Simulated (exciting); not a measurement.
# The S K absorption edge of BaSO₄: the core exciton

BaSO₄, cubic, space group F4̄3m (No. 216), a = 7.398 Å. The absorbing S atom has four O at 1.49 Å as nearest neighbours. The S K edge comes from the Bethe–Salpeter equation on LDA bands in exciting, an all-electron program, with 47 empty bands on 3 × 3 × 3 k-points and a Lorentzian half width of 0.45 eV. The curves differ in how much of the interaction between the excited electron and the core hole they keep.

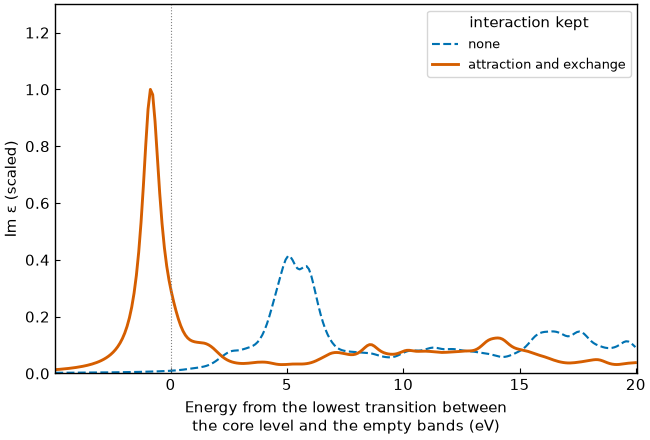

In the range drawn the curve without any interaction is highest at 5.1 eV, the one with the full interaction at −0.8 eV. Of the absorption drawn, the part below 3 eV rises from 6 to 59 %: the attraction between the electron and the hole moves weight down. The maximum at −0.8 eV lies under the onset: there the electron is bound to the core hole. On 27 k-points such energies aren't converged. Small wiggles at higher energy come partly from the coarse mesh. Absolute edge energies aren't given, since Kohn–Sham levels miss them by far. The structure is taken as given: this run doesn't tell whether it is the form that the compound takes at room conditions.

Unless a measurement is named, the values are calculated.

Wall times in the study that this comes from, which may hold more runs than are used here (exciting, LDA, LAPW, BaSO4, 6 atoms, k-mesh 3×3×3), on shared hosts:

| run | empty bands | hardware | runs | wall time |
| --- | --- | --- | --- | --- |
| SCF | – | 4 MPI ranks of Intel Xeon at 2.70GHz | 2 | 2.2 to 2.5 min each |
| core-level BSE | 47 | 4 MPI ranks of Intel Xeon at 2.70GHz | 1 | 29 min |
| independent-particle core spectrum, from stored matrix elements | 47 | 4 threads of Intel Xeon at 2.70GHz | 1 | 3 s |

Each time is that of one step. Some steps read the files of earlier runs, which need not all be listed here.
